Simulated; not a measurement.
# Heat capacity of LiH from its phonons

LiH, cubic, space group Fm3̄m (No. 225), with a = 3.909 Å. The phonons behind the curve were computed with LDA by density-functional perturbation theory on 4 × 4 × 4 wavevectors (a plane-wave cutoff of 1007 eV and 12 × 12 × 12 k-points).

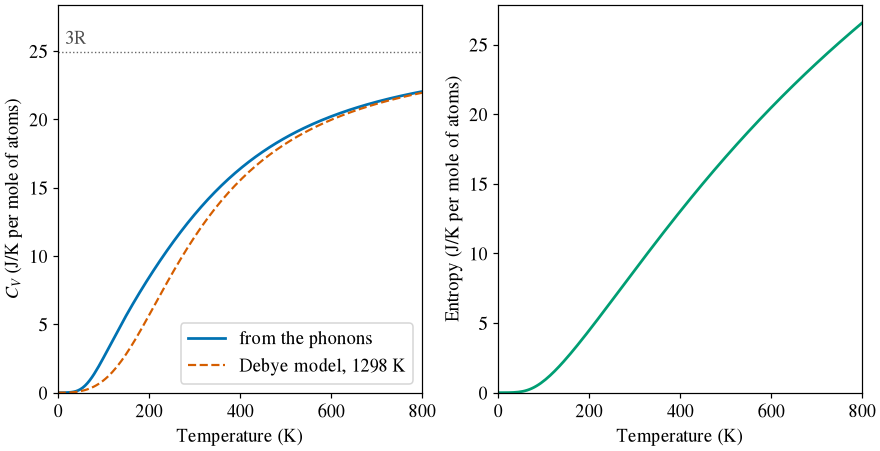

At 300 K the heat capacity is 13.0 J/K per mole of atoms, 52 % of the classical 3R = 24.9. It passes half of the classical value at 287 K. The highest phonon frequency is 1104 cm⁻¹, which corresponds to 1589 K: far below that temperature the stiffest modes are hardly excited. The dashed line is a Debye model with 1298 K, taken from the second moment of the spectrum. It departs most near 170 K, where it is 2.9 J/K lower than the sum over the computed modes. The vibrational entropy at 300 K is 8.7 J/K per mole of atoms. All of this is harmonic, at constant volume.

Cost of the run (DFPT phonons, LDA, LiH, 2 atoms, k-mesh 12×12×12, cutoff 1006.8 eV, q-mesh 4×4×4): 36 s of wall time on 4 threads of Arm Neoverse V2, shared host.
